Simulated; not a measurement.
# Thermal expansion of RbBr

RbBr, cubic, space group Fm3̄m (No. 225), a = 6.668 Å. Computed with LDA phonons in the quasi-harmonic approximation.

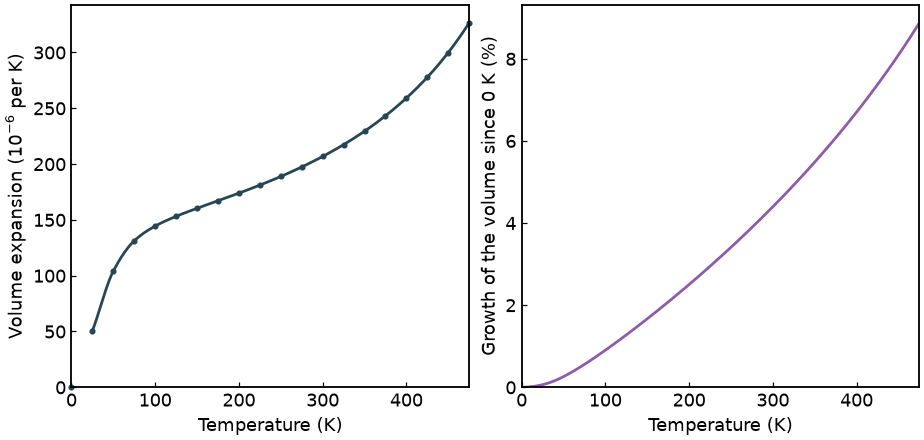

At 300 K the volume grows by 206.8 × 10⁻⁶ per kelvin, which is 68.9 × 10⁻⁶ for a length. From 0 to 475 K the volume grows by 8.87 % in all. These are quasi-harmonic values: phonons at several volumes, no other anharmonic effects.

Wall times in the study that this comes from, which may hold more runs than are used here (unnamed code, LDA, RbBr, 2 atoms), all on 4 threads of Arm Neoverse V1, shared host:

| run | k-mesh | cutoff | q-mesh | wall time |
| --- | --- | --- | --- | --- |
| SCF | 4×4×4 | 420 eV | – | 1.2 s |
| cell relaxation | 6×6×6 | 420 eV | – | 2.9 s |
| cell relaxation | 8×8×8 | 420 eV | – | 2.9 s |
| DFPT phonons and thermal expansion | 8×8×8 | 487.2 eV | 1×1×1 | 62 s |
